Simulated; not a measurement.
**Si₂HO+ (singlet): correlated methods under varied settings**

What do other methods and options give for Si₂HO+ (singlet) at this geometry, and how long do they take?

Method: the settings change from run to run; program: unnamed code, Gaussian basis.

22 further runs of the same task are left out: 7 that didn't finish, 15 set aside as unsound or not needed.

## Step 1: The geometry

The geometry is a PBE0/def2-TZVP stationary point (not a proven minimum) of the parent state, kept for this charge and spin.

4 atoms, charge 1, spin multiplicity 1.

Atoms are counted from 1 here; the program's logs count them from 0.

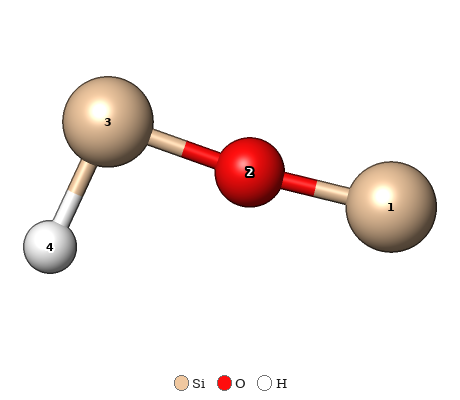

The structure; silicon light orange, oxygen red, hydrogen white; atoms are numbered from 1 in the order of the file.

## Step 2: CCSD(T) on UHF/STO-3G

The input, in.yaml:

```yaml
crystal:
  periodic: [false, false, false]
  atoms:
    - {symbol: Si, position_ang: [0.000000, 0.019217, 1.662780]}
    - {symbol: O, position_ang: [0.000000, 0.046850, 0.045269]}
    - {symbol: Si, position_ang: [0.000000, -0.096716, -1.620718]}
    - {symbol: H, position_ang: [0.000000, 1.415798, -1.890609]}
basis:
  gaussian: {orbitals: STO-3G}
total_charge: 1
magnetization: {spin_polarized: true, initial_magnetization: 0}
correlation: {method: ccsd_t, electrons: outside_noble_gas}
output: {forces: true}
```

Started as:

```
$ dft run in.yaml --threads 1 --pin off --events-out ev --progress --plain --max-ram 2393MiB
```

Output (excerpt; [...] marks lines left out):

```text
Functional definition: HF
  name "HF"
  cite "Fock, Z. Phys. 61, 126 (1930) doi:10.1007/BF01340294"
  parent pbe
[...]
274 factors; integrals over basis functions are off by at most 3.0e-5 eV
[...]
mean field -17563.92655630 eV, -645.4623956870 hartree, gradient 2.1e-6 eV, S^2 0.000000; 6 other end points of the search recorded, 0 dependent functions left out
determinant -17563.92655630 eV, -645.4623956870 hartree, with singles and doubles -17568.00674139 eV, -645.6123397236 hartree
determinant -17561.58984489 eV, -645.3765231267 hartree, with singles and doubles -17565.76490181 eV, -645.5299536386 hartree
11 core orbitals not correlated: weight in the atoms' cores, before any rotation towards them, 1.000 or more for the frozen orbitals, at most 0.000 for the correlated occupied ones
reference -17563.92655630 eV, -645.4623956870 hartree; 7, 7 occupied and 6, 6 virtual orbitals, 274 factors
second order -3.59661606 eV of doubles, -0.00000000 eV of singles
cycle   1  -4.07630358 eV  change    3.9e-3 eV  update   1.8e-3
[...]
cycle  14  -4.07852608 eV  change   5.0e-10 eV  update   2.5e-8
perturbative correction -0.41904057 eV, -0.0153994569 hartree
[...]
Total energy: -17568.42412295 eV, -645.6276782127 hartree
Atom 0 at     0.000000     0.019217     1.662780 Å, force    -0.000000     0.018839    -2.922260 eV/Å
Atom 1 at     0.000000     0.046850     0.045269 Å, force     0.000000     0.562083     5.298725 eV/Å
Atom 2 at     0.000000    -0.096716    -1.620718 Å, force    -0.000000     0.137043    -2.885624 eV/Å
Atom 3 at     0.000000     1.415798    -1.890609 Å, force    -0.000000    -0.717964     0.509159 eV/Å
Dipole moment:     0.000000     0.003739     0.496618 e Å
```

It took 1.5 s on 1 thread of Arm Neoverse V1, shared host.

From the report: ⟨S²⟩ of the determinant 0.000 (pure singlet: 0.00); correlation -4.4976 eV; T1 0.037; largest double amplitude 0.08.

## Step 3: CCSD on UHF/STO-3G

Edit in.yaml of step 2 so:

```diff
@@ -8,6 +8,7 @@
 basis:
-  gaussian: {orbitals: STO-3G}
+  gaussian: {orbitals: STO-3G, point_charges: [{charge: 1.00, position_ang: [3.767, 0.264, -0.169]}]}
 total_charge: 1
 magnetization: {spin_polarized: true, initial_magnetization: 0}
-correlation: {method: ccsd_t, electrons: outside_noble_gas}
-output: {forces: true}
+correlation: {method: ccsd, electrons: outside_noble_gas}
+accuracy: high
+scf: {lower_state_search: full}
```

Launched as before.

Output (excerpt; [...] marks lines left out):

```text
Functional definition: HF
  name "HF"
  cite "Fock, Z. Phys. 61, 126 (1930) doi:10.1007/BF01340294"
  parent pbe
[...]
424 factors; integrals over basis functions are off by at most 1.5e-8 eV
[...]
mean field -17560.32836519 eV, -645.3301646028 hartree, gradient 4.4e-8 eV, S^2 0.051288; 7 other end points of the search recorded, 0 dependent functions left out
determinant -17560.32836519 eV, -645.3301646028 hartree, with singles and doubles -17564.38460205 eV, -645.4792285579 hartree
determinant -17558.15152432 eV, -645.2501671763 hartree, with singles and doubles -17562.31420275 eV, -645.4031427870 hartree
determinant -17560.32679055 eV, -645.3301067355 hartree, with singles and doubles -17564.40035942 eV, -645.4798076306 hartree
determinant -17560.32836519 eV, -645.3301646028 hartree, with singles and doubles -17564.39805328 eV, -645.4797228813 hartree
determinant -17560.32679055 eV, -645.3301067355 hartree, with singles and doubles -17564.39877374 eV, -645.4797493579 hartree
[...]
11 core orbitals not correlated: weight in the atoms' cores, before any rotation towards them, 1.000 or more for the frozen orbitals, at most 0.000 for the correlated occupied ones
reference -17560.32679055 eV, -645.3301067355 hartree; 7, 7 occupied and 6, 6 virtual orbitals, 424 factors
second order -3.57181194 eV of doubles, -0.00000000 eV of singles
cycle   1  -4.07198067 eV  change    2.5e-6 eV  update   3.0e-6
[...]
cycle  13  -4.07197982 eV  change   3.0e-10 eV  update   1.1e-9
WARN: the results are in doubt because among natural orbitals full CI differs from the method by -0.195 eV
Total energy: -17564.39877037 eV, -645.4797492339 hartree
In doubt: among natural orbitals full CI differs from the method by -0.195 eV
```

It took 1.5 s on 1 thread of Arm Neoverse V1, shared host.

From the report: ⟨S²⟩ of the determinant 0.000 (pure singlet: 0.00); correlation -4.0720 eV; T1 0.037; largest double amplitude 0.08. Mind the lines of doubt at the end of the log.

## Step 4: NEVPT4(SD)(2,4)/STO-3G

The input, in.yaml:

```yaml
crystal:
  periodic: [false, false, false]
  atoms:
    - {symbol: Si, position_ang: [0.000000, 0.019217, 1.662780]}
    - {symbol: O, position_ang: [0.000000, 0.046850, 0.045269]}
    - {symbol: Si, position_ang: [0.000000, -0.096716, -1.620718]}
    - {symbol: H, position_ang: [0.000000, 1.415798, -1.890609]}
basis:
  gaussian: {orbitals: STO-3G}
total_charge: 1
correlation: {method: fic_nevpt4_sd, electrons: outside_noble_gas, active_space: {window: {electrons: 2, orbitals: 4}, states: [{multiplicity: 1, weights: [1, 0.5, 1]}]}}
```

The command is unchanged.

Output (excerpt; [...] marks lines left out):

```text
Functional definition: HF
  name "HF"
  cite "Fock, Z. Phys. 61, 126 (1930) doi:10.1007/BF01340294"
  parent pbe
[...]
419 factors; integrals over basis functions are off by at most 2.7e-8 eV
[...]
mean field -17563.92671498 eV, -645.4624015185 hartree, gradient 2.5e-6 eV, S^2 0.000000; 0 other end points of the search recorded, 0 dependent functions left out
reference -17563.92671498 eV, -645.4624015185 hartree; 18, 18 occupied and 6, 6 virtual orbitals, 419 factors
state -17563.54121595 eV, -645.4482346902 hartree
state -17560.61009615 eV, -645.3405180245 hartree
state -17559.69059426 eV, -645.3067269532 hartree
state -17563.54121595 eV, -645.4482346902 hartree; corrected -17568.23543920 eV, -645.6207442130 hartree
state -17560.61009615 eV, -645.3405180245 hartree; corrected -17564.93181840 eV, -645.4993383877 hartree
state -17559.69059426 eV, -645.3067269532 hartree; corrected -17563.75529576 eV, -645.4561019784 hartree
Total energy: -17565.78265767 eV, -645.5306061541 hartree
```

It took 1.3 s on 1 thread of Arm Neoverse V1, shared host.

From the report: 10 determinants; active occupations (of the averaged states) 1.39, 0.40, 0.20, 0.01.

## Step 5: MP2 on RHF/cc-pVDZ

The input, in.yaml:

```yaml
crystal:
  periodic: [false, false, false]
  atoms:
    - {symbol: Si, position_ang: [0.000000, 0.019217, 1.662780]}
    - {symbol: O, position_ang: [0.000000, 0.046850, 0.045269]}
    - {symbol: Si, position_ang: [0.000000, -0.096716, -1.620718]}
    - {symbol: H, position_ang: [0.000000, 1.415798, -1.890609]}
basis:
  gaussian: {orbitals: cc-pVDZ}
total_charge: 1
magnetization: {spin_polarized: false}
correlation: {method: mp2, electrons: outside_noble_gas}
output: {forces: true}
```

Same command.

Output (excerpt; [...] marks lines left out):

```text
Functional definition: HF
  name "HF"
  cite "Fock, Z. Phys. 61, 126 (1930) doi:10.1007/BF01340294"
  parent pbe
[...]
540 factors; integrals over basis functions are off by at most 1.2e-3 eV
[...]
mean field -17770.36479912 eV, -653.0488611819 hartree, gradient 1.4e-6 eV, S^2 0.000000; 0 other end points of the search recorded, 0 dependent functions left out; unrestricted orbitals would lower it
[...]
11 core orbitals not correlated: weight in the atoms' cores, before any rotation towards them, 1.000 or more for the frozen orbitals, at most 0.000 for the correlated occupied ones
reference -17770.36479912 eV, -653.0488611819 hartree; 7, 7 occupied and 37, 37 virtual orbitals, 540 factors
second order -8.71602908 eV of doubles, -0.00000000 eV of singles
[...]
Total energy: -17779.08082821 eV, -653.3691693428 hartree
Atom 0 at     0.000000     0.019217     1.662780 Å, force    -0.000000    -0.013471    -0.467720 eV/Å
Atom 1 at     0.000000     0.046850     0.045269 Å, force     0.000000     0.482251     4.161213 eV/Å
Atom 2 at     0.000000    -0.096716    -1.620718 Å, force    -0.000000    -0.204524    -3.883459 eV/Å
Atom 3 at     0.000000     1.415798    -1.890609 Å, force    -0.000000    -0.264256     0.189967 eV/Å
Dipole moment:    -0.000000     0.057558     0.874041 e Å
```

Run time: 0.9 s. Hardware: 1 thread of Arm Neoverse V1, shared host.

## Step 6: CCSD on RHF/def2-mTZVP

Edit in.yaml of step 5 so:

```diff
@@ -8,6 +8,6 @@
 basis:
-  gaussian: {orbitals: cc-pVDZ}
+  gaussian: {orbitals: def2-mTZVP}
 total_charge: 1
 magnetization: {spin_polarized: false}
-correlation: {method: mp2, electrons: outside_noble_gas}
+correlation: {method: ccsd, electrons: outside_noble_gas, diis_vectors: 1}
 output: {forces: true}
```

Launched as before.

Output (excerpt; [...] marks lines left out):

```text
Functional definition: HF
  name "HF"
  cite "Fock, Z. Phys. 61, 126 (1930) doi:10.1007/BF01340294"
  parent pbe
[...]
609 factors; integrals over basis functions are off by at most 8.6e-4 eV
[...]
mean field -17771.48518667 eV, -653.0900346648 hartree, gradient 1.7e-6 eV, S^2 0.000000; 1 other end points of the search recorded, 0 dependent functions left out; unrestricted orbitals would lower it
11 core orbitals not correlated: weight in the atoms' cores, before any rotation towards them, 1.000 or more for the frozen orbitals, at most 0.000 for the correlated occupied ones
reference -17771.48518667 eV, -653.0900346648 hartree; 7, 7 occupied and 53, 53 virtual orbitals, 609 factors
second order -8.98797638 eV of doubles, -0.00000000 eV of singles
cycle   1  -9.16107548 eV  change   -1.7e-1 eV  update   1.2e-1
[...]
cycle  18  -9.73281554 eV  change    1.0e-6 eV  update   3.1e-6
[...]
Total energy: -17781.21800221 eV, -653.4477090388 hartree
Atom 0 at     0.000000     0.019217     1.662780 Å, force    -0.000000     0.011498    -2.172517 eV/Å
Atom 1 at     0.000000     0.046850     0.045269 Å, force     0.000000     0.369247     4.419275 eV/Å
Atom 2 at     0.000000    -0.096716    -1.620718 Å, force     0.000000    -0.170296    -2.463032 eV/Å
Atom 3 at     0.000000     1.415798    -1.890609 Å, force     0.000000    -0.210449     0.216274 eV/Å
Dipole moment:     0.000000     0.039804     0.926642 e Å
```

It took 4.1 s on 1 thread of Arm Neoverse V1, shared host.

From the report: correlation -9.7328 eV; T1 0.025; largest double amplitude 0.08.

## Step 7: All runs side by side

Where basis and cores are those of an earlier RCCSDT(Q)/cc-pVDZ run (-17780.3196 eV), and the state is the same kind, the miss against it is given. † marks a result that the program doubts.

```csv
level,correlated,functions,energy (eV),from RCCSDT(Q) (meV),time
CCSD(T) on UHF/STO-3G,outside noble gas,24,-17568.4241,,1.5 s
CCSD on UHF/STO-3G (beside a point charge) †,outside noble gas,24,-17564.3988,,1.5 s
"NEVPT4(SD)(2,4)/STO-3G (mean of several states)",outside noble gas,24,-17565.7827,,1.3 s
MP2 on RHF/cc-pVDZ,outside noble gas,55,-17779.0808,1238.8,0.9 s
CCSD on RHF/def2-mTZVP,outside noble gas,71,-17781.2180,,4.1 s
```

## Step 8: Summary of results

| quantity | value |
| --- | --- |
| runs | 5 |
| quickest | MP2 on RHF/cc-pVDZ, 0.9 s |
| slowest | CCSD on RHF/def2-mTZVP, 4.1 s |

In words: Total energies in different bases, with other cores or another treatment of relativity can't be set against each other. CCSD on RHF/def2-mTZVP took 5 times as long as MP2 on RHF/cc-pVDZ; the jobs differ in more than the method.
